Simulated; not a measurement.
# λ, α²F and ρ(T) of TiAl3 (I4/mmm), part 2 of 3

Question: is the lattice of TiAl3 (I4/mmm) stable, and if so, what are its coupling constant and resistivity?

DFT PBE, scalar-relativistic, plane waves, PAW; PAW set soft_1.

So far. Step 2 (Relaxing cell and atoms): The largest force is now zero by symmetry and the largest stress component 0.027 GPa. Step 3 (Tight relaxation): The largest force is now zero by symmetry and the largest stress component 5.3e-4 GPa, small enough for phonons. The relaxed cell has a = 3.845, c = 8.621 Å (conventional setting).

**4. Coupling and resistivity: q 3×3×3, k 9×9×9, scattering 12×12×12**

Phonons, couplings and the Boltzmann equation in one run.

input.yaml reads:

```yaml
crystal:
  lattice:
    - [-1.9224402859, 1.9224402859, 4.3105310401]
    - [1.9224402859, -1.9224402859, 4.3105310401]
    - [1.9224402859, 1.9224402859, -4.3105310401]
  atoms:
    - { symbol: Ti, position: [0.0, 0.0, 0.0] }
    - { symbol: Al, position: [0.5, 0.5, 0.0] }
    - { symbol: Al, position: [0.75, 0.25, 0.5] }
    - { symbol: Al, position: [0.25, 0.75, 0.5] }
kpoints:
  mp_grid: { grid: [9, 9, 9] }
hamiltonian:
  xc: pbe
  pseudopotentials: { kind: paw, paw: { folder: soft_1 } }
scf:
  occupations: { method: methfessel_paxton, width: 0.2 }
output:
  eigenvalues: true
phonons:
  method: dfpt
  qmesh: [3, 3, 3]
  temperatures: { t_max: 1000, t_step: 50 }
  qpath:
    path:
      - [0.0, 0.0, 0.0]
      - [0.0, 0.0, 0.5]
      - [0.25, 0.25, 0.25]
      - [0.0, 0.5, 0.0]
      - [0.0, 0.0, 0.0]
      - [0.5, 0.5, -0.5]
    npoints: 6
  electrical_resistivity:
    mesh: [12, 12, 12]
    temperatures: [20.0, 50.0, 80.0, 100.0, 150.0, 200.0, 273.0, 300.0, 400.0, 500.0, 600.0, 800.0]
  superconductivity: { mesh: [12, 12, 12] }
```

Command:

```sh
$ dft run input.yaml --threads 16 --pin off --max-ram 92160MiB --backend cuda --events-out ev --progress --plain --runs-dir out --max-vram 78GiB
```

Numbers of over 12 decimals in the logs are rounded to 6 here.

Output:

```text
[...]
Crystal: 4 atoms, lattice volume = 63.723 Å³
Basis set: ecut = 420 eV, 1299 PW (Γ), exchange–correlation on 72×72×72 points (8 copies of the dense FFT grid, shifted against one another)
Bands: 15, of which v1, the nominal top of the filled ones, is band 11 counted from 1 (10 counted from 0)
Symmetry: 16 space group operations
k-points: 75 of 729
[...]
SCF iter   1: F=—  HF=-4114.035071 eV  |F-HF|=—  |Δ(HF+E_count)|=         —  Δρ=2.88e-2  dr2=6.22e-1  ethr=3.10e-3  ⟨swp⟩=4.9  Hψ=5693  notcnv=0
[...]
SCF iter   2: F=—  HF=-4113.894537 eV  |F-HF|=—  |Δ(HF+E_count)|=   1.41e-1  S|Δr|=    0.00e0  Δρ=1.84e-2  dr2=2.78e-1  ethr=2.96e-3  ⟨swp⟩=2.0  Hψ=1983  notcnv=0
[...]
SCF iter   9: F=-4113.762815 eV  HF=-4113.762815 eV  |F-HF|=2.73e-12  |Δ(HF+E_count)|=  7.19e-11  S|Δr|=    0.00e0  Δρ=1.37e-7  dr2=9.01e-12  ethr=1.00e-12  ⟨swp⟩=4.0  Hψ=5089  notcnv=0
SCF 1 converged in 9 iterations: F = -4113.762815 eV  dr2 = 9.01e-12
[...]
phonons: the bands overlap, so this run is a metal and interpolates without the dipole-dipole term. If the crystal is really an insulator or semiconductor, its LO-TO splitting is missing
[...]
NSCF: frozen V_eff on 75 k-points, pencils in batches of 32, up to order 60
[...]
NSCF: frozen V_eff on 75 k-points
[...]
DFPT response loops at q = (0, 0, 0) (fractional): preconditioner auto → Kerker (q_TF=auto, 2.267 Å⁻¹) (partly filled bands, converged f_vac=0.000); β = 1.00, the filter's whole step (`scf.mixing.beta` (0.50) is not read by the response loops under this deck's `scf.mixing.preconditioner`; to damp them name `kerker` or `kerker_dos`, under which they read `scf.mixing.beta`, and type it under 1.00, their step now; both keys bind the ground state too); Anderson in place of MSR1; while a model of the screening serves, it and β = 1 on shorter waves in the place of filter and β
[...]
SCF iter   1: F=—  HF=-4114.035071 eV  |F-HF|=—  |Δ(HF+E_count)|=         —  Δρ=2.88e-2  dr2=6.22e-1  ethr=3.10e-3  ⟨swp⟩=4.9  Hψ=5693  notcnv=0
[...]
SCF 2 converged in 9 iterations: F = -4113.762815 eV  dr2 = 9.06e-12
[...]
SCF converged after 9 iterations
[...]
Hall coefficient in a weak field at 100 K (a third of the trace): 9.637e-11 m³/C (as a tensor it moves by 32.0 % between the two finest meshes); by each state's relaxation time: 8.033e-11 m³/C; by a constant relaxation time: (none: it, or that of a finer mesh, parts from a neighbouring mesh's by over half of the finer one's)
  mean free path at 150 K (of a tensor a third of its trace): 47.1 nm by what each carries, 41.6 by the Fermi surface alone
[...]
the resistivity times a path that all electrons share, by the Fermi surface of the deck's mesh alone (a third of the trace): 1.458e-15 Ω·m²
  not converged in the mesh (λ; λ_tr; the resistivity at 20 K by 41.77 %; the resistivity at 50 K by 17.95 %; the resistivity at 80 K by 22.31 %; the resistivity at 100 K by 23.69 %; the resistivity at 150 K by 24.77 %; the resistivity at 200 K by 25.03 %; the resistivity at 273 K by 25.05 %; the resistivity at 300 K by 25.02 %; the resistivity at 400 K by 24.82 %; the resistivity at 500 K by 24.53 %; the resistivity [...]
  vibrations of 27 cells: unjudged by the run; compare a larger repeat
  the changes of the potential over all sites missed a rigid shift's by 0.00 % (the site terms' by 0.08 %)
  at the force constants' own smearing the fine mesh and the k-points of their solves give squared frequencies that differ by 1.1 % of the larger at the most, at (0, 0, 0.3333)
--- Superconductivity: potentials and phonons of a 3×3×3 supercell ---
           mesh         λ    ħω_log (meV)  μ* declared at (meV)
       12×12×12    0.1667          29.129               31.885
          6×6×6    0.1692          29.264               31.805
          3×3×3    0.1561          29.629               31.853
  λ by the species' shares of the modes' patterns: Ti 0.0435, Al 0.1232
  with the Fermi level up to 46.7 meV (the hardest mode) off, states and modes as they are: density of states 0.8178 to 0.8815 /eV of one spin and cell, λ 0.1579 to 0.1730
  transition temperature on the deck's mesh (K), isotropic and anisotropic, restricted to the Fermi surface (FSR) and over the full bandwidth (FBW), and the last with the density of states resolved in a narrower window:
        μ*   McMillan   Allen–Dynes      iso. FSR      iso. FBW    aniso. FSR    aniso. FBW  narrow window
      0.08      0.000         0.000    none_found    none_found    none_found    none_found     none_found
      0.10      0.000         0.000    none_found    none_found    none_found    none_found     none_found
      0.12      0.000         0.000    none_found    none_found    none_found    none_found     none_found
      0.13      0.000         0.000    none_found    none_found    none_found    none_found     none_found
      0.14      0.000         0.000    none_found    none_found    none_found    none_found     none_found
      0.16          -             -    none_found    none_found    none_found    none_found     none_found
      0.20          -             -    none_found    none_found    none_found    none_found     none_found
  none_found: no transition down to 0.1 K
  isotope coefficients −∂ln Tc/∂ln M under μ* = 0.13, the force constants as they are, of the isotropic transitions restricted to the Fermi surface and over the full bandwidth: Ti - and -, Al - and -
  converged in the mesh: between neighbouring meshes, the two finest first, λ moves by 1.49 % and 7.75 % and the anisotropic transition temperature over the full bandwidth at μ* = 0.13 by nothing (neither mesh has one) and nothing (neither mesh has one); converged means that the two finest part by at most 2.00 % and 5.00 %
  vibrations of 27 cells: unjudged by the run; compare a larger repeat
[...]
```

Wall time 39 s (1 × NVIDIA GB200 with 16 threads of Arm Neoverse V2, shared host); peak memory 4.4 GiB; 4.7 min of CPU time.

Reading the cycles: dr2 is the Hartree energy of the density residual (eV), the measure of convergence; HF is the Harris–Foulkes estimate of the energy, which meets the free energy F at convergence.

This step gave:

| Item | Value |
| --- | --- |
| zero point energy | 0.1863 eV/cell |
| share of imaginary modes in the plain interpolation between solved wavevectors | 0 |
| highest frequency, solved or plainly interpolated | 375 cm⁻¹ |
| Debye temperature (second moment) | 482 K |
| resistivity at 300 K | 10.53 μΩ cm, mean of the axes |
| coupling constant λ | 0.1667 |
| density of states at the Fermi level | 0.8549 states/eV a spin and cell |
| log mean phonon energy ħω_log | 29.13 meV |
| transport coupling constant λ_tr | 0.1854, 0.1854, 0.1659 (xx, yy, zz) |
| Drude plasma energy | 4.313, 4.313, 4.03 eV (xx, yy, zz) |
| resistivity times mean free path | 14.44, 14.44, 14.85 × 10⁻¹⁶ Ω m² (xx, yy, zz) |
| second-moment phonon energy ħω₂ | 31.89 meV |

Some points of the scattering mesh along the symmetry lines, up to three branches each (those of largest λ), at most 39 rows; the frequencies are those of the scattering step, which can differ from the solved and plainly interpolated ones; single rows converge slowly. Mode couplings:

```tsv
q1	q2	q3	branch	ħω (meV)	λ_q	half width (meV)
0	0	0.4167	5	23.37	0.0536	0.0786
0	0	0.4167	10	42.96	0.0376	0.187
0	0	0.4167	12	45.55	0.0107	0.0598
0.1667	0.3333	0.1667	4	23.47	0.0321	0.0476
0.1667	0.3333	0.1667	5	23.59	0.0158	0.0237
0.1667	0.3333	0.1667	10	42.97	0.0145	0.0718
0	0.3333	0	3	24.43	0.0248	0.0397
0	0.3333	0	9	36.67	0.0215	0.0775
0	0.3333	0	12	40.04	0.0386	0.166
0.0833	0.0833	-0.0833	1	4.19	0.0365	0.00172
0.0833	0.0833	-0.0833	3	6.37	0.0521	0.00569
0.0833	0.0833	-0.0833	7	31.28	0.044	0.116
0.5	0.5	-0.5	1	20.53	0.0109	0.0124
0.5	0.5	-0.5	7	30.98	0.0488	0.126
0.5	0.5	-0.5	8	32.75	0.0173	0.0498
```

By its own test the run is not converged in the mesh. λ = 0.167 and 10.5 μΩ cm at 300 K. The run's own test puts 25 % between its two finest meshes on the component of the resistivity at 300 K that moves most, so it is not converged.

**5. Resistivity: q 3×3×3, k 12×12×12, scattering 16×16×16**

The next rung changes the k mesh of the density and its response; the scattering mesh, which samples the Fermi surface.

Changes to input.yaml since step 4:

```diff
@@ -11,3 +11,3 @@
 kpoints:
-  mp_grid: { grid: [9, 9, 9] }
+  mp_grid: { grid: [12, 12, 12] }
 hamiltonian:
@@ -33,4 +33,4 @@
   electrical_resistivity:
-    mesh: [12, 12, 12]
+    mesh: [16, 16, 16]
     temperatures: [20.0, 50.0, 80.0, 100.0, 150.0, 200.0, 273.0, 300.0, 400.0, 500.0, 600.0, 800.0]
-  superconductivity: { mesh: [12, 12, 12] }
+  superconductivity: { mesh: [16, 16, 16] }
```

Output:

```text
[...]
Crystal: 4 atoms, lattice volume = 63.723 Å³
Basis set: ecut = 420 eV, 1299 PW (Γ), exchange–correlation on 72×72×72 points (8 copies of the dense FFT grid, shifted against one another)
Bands: 15, of which v1, the nominal top of the filled ones, is band 11 counted from 1 (10 counted from 0)
Symmetry: 16 space group operations
k-points: 163 of 1728
[...]
0.20          -             -    none_found    none_found    none_found    none_found     none_found
  none_found: no transition down to 0.1 K
[...]
not converged in the mesh (λ): between neighbouring meshes, the two finest first, λ moves by 2.38 % and 5.57 % and the anisotropic transition temperature over the full bandwidth at μ* = 0.13 by nothing (neither mesh has one) and nothing (neither mesh has one); converged means that the two finest part by at most 2.00 % and 5.00 %
  vibrations of 27 cells: unjudged by the run; compare a larger repeat
[...]
[key lines of the parts left out:]
SCF converged after 10 iterations
```

The job ended after 55 s (1 × NVIDIA GB200 with 16 threads; peak memory 4.1 GiB).

Numbers from this step:

* zero point energy: 0.1864 eV/cell
* highest frequency, solved or plainly interpolated: 373.8 cm⁻¹
* resistivity at 300 K: 10.7 μΩ cm, mean of the axes
* coupling constant λ: 0.1683
* density of states at the Fermi level: 0.8611 states/eV a spin and cell
* log mean phonon energy ħω_log: 29.1 meV
* transport coupling constant λ_tr: 0.1871, 0.1871, 0.1668 (xx, yy, zz)
* Drude plasma energy: 4.32, 4.32, 3.95 eV (xx, yy, zz)
* resistivity times mean free path: 14.2, 14.2, 15.25 × 10⁻¹⁶ Ω m² (xx, yy, zz)
* second-moment phonon energy ħω₂: 31.88 meV

The Eliashberg function α²F has structure finer than the step of the table below, so its rows give means over 2 meV, whole bins alone (the curve runs from 0.182 to 46.5 meV). Peaks (meV: height): α²F 26.8: 0.0914, 31.2: 0.167, 35.6: 0.127, 38.5: 0.139, 42.1: 0.196; α²F tr 22.4: 0.118, 30.8: 0.167, 35.6: 0.120, 38.5: 0.133, 42.8: 0.221.

Table of Eliashberg function α²F by phonon energy; means over each step:

```tsv
phonon energy (meV)	α²F	α²F tr
2	2.2e-5	0
4	3.7e-4	8.1e-5
6	0.00104	4.1e-4
8	0.00207	0.00112
10	0.00339	0.00230
12	0.00518	0.00418
14	0.00788	0.00741
16	0.0127	0.0136
18	0.0227	0.0264
20	0.0349	0.0416
22	0.0592	0.0825
24	0.0757	0.0960
26	0.0839	0.0938
28	0.0765	0.0791
30	0.120	0.132
32	0.111	0.117
34	0.0729	0.0770
36	0.0912	0.0868
38	0.115	0.107
40	0.136	0.119
42	0.177	0.192
44	0.0754	0.0862
```

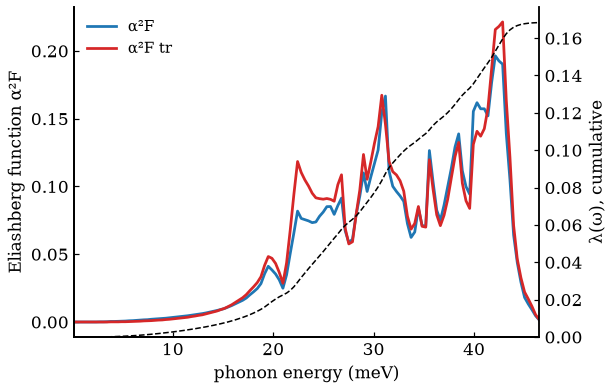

Eliashberg function α²F against phonon energy. The dashed line is the running λ.

By its own test the run is not converged in the mesh. λ = 0.168 and 10.7 μΩ cm at 300 K, against 0.167 and 10.5 in the run with q 3×3×3, k 9×9×9, scattering 12×12×12 (+1.0 % and +1.6 %). The run's own test puts 12 % between its two finest meshes on the component of the resistivity at 300 K that moves most, more than that change.

**6. Resistivity: q 4×4×4, k 12×12×12, scattering 20×20×20**

The next rung changes the q mesh, which sets the reach of the force constants and couplings; the scattering mesh, which samples the Fermi surface.

Changes to input.yaml since step 5:

```diff
@@ -21,3 +21,3 @@
   method: dfpt
-  qmesh: [3, 3, 3]
+  qmesh: [4, 4, 4]
   temperatures: { t_max: 1000, t_step: 50 }
@@ -33,4 +33,4 @@
   electrical_resistivity:
-    mesh: [16, 16, 16]
+    mesh: [20, 20, 20]
     temperatures: [20.0, 50.0, 80.0, 100.0, 150.0, 200.0, 273.0, 300.0, 400.0, 500.0, 600.0, 800.0]
-  superconductivity: { mesh: [16, 16, 16] }
+  superconductivity: { mesh: [20, 20, 20] }
```

Output:

```text
[...]
Crystal: 4 atoms, lattice volume = 63.723 Å³
Basis set: ecut = 420 eV, 1299 PW (Γ), exchange–correlation on 72×72×72 points (8 copies of the dense FFT grid, shifted against one another)
Bands: 15, of which v1, the nominal top of the filled ones, is band 11 counted from 1 (10 counted from 0)
Symmetry: 16 space group operations
k-points: 163 of 1728
[...]
0.13      0.000         0.000    none_found    none_found    none_found    none_found     none_found
      0.14      0.000         0.000    none_found    none_found    none_found    none_found     none_found
      0.16          -             -    none_found    none_found    none_found    none_found     none_found
      0.20          -             -    none_found    none_found    none_found    none_found     none_found
  none_found: no transition down to 0.1 K
[...]
vibrations of 64 cells: unjudged by the run; compare a larger repeat
[...]
[key lines of the parts left out:]
SCF converged after 10 iterations
```

Run time: 2.1 min. Hardware: 1 × NVIDIA GB200 with 16 threads; peak memory 8.9 GiB; 17 min of CPU time.

Numbers from this step:

- zero point energy: 0.1865 eV/cell
- highest frequency, solved or plainly interpolated: 376.3 cm⁻¹
- resistivity at 300 K: 10.69 μΩ cm, mean of the axes
- coupling constant λ: 0.1673
- density of states at the Fermi level: 0.8561 states/eV a spin and cell
- log mean phonon energy ħω_log: 29.2 meV
- transport coupling constant λ_tr: 0.1858, 0.1858, 0.1663 (xx, yy, zz)
- Drude plasma energy: 4.313, 4.313, 3.95 eV (xx, yy, zz)
- resistivity times mean free path: 14.26, 14.26, 15.29 × 10⁻¹⁶ Ω m² (xx, yy, zz)
- second-moment phonon energy ħω₂: 31.96 meV

By its own test the run is not converged in the mesh. λ = 0.167 and 10.7 μΩ cm at 300 K, against 0.168 and 10.7 in the run with q 3×3×3, k 12×12×12, scattering 16×16×16 (-0.6 % and -0.1 %).

(Part 2 of 3 ends here.)

[Logs are printed without paths, hosts, clocks, repeated set-up lines and the standing remarks that a program may print on its own settings, such as how far it seeks lower states.]

[Hosts, paths, dates, database ids (printed as entryN), source tags and the programs' standing remarks are cut or masked in the printed files.]
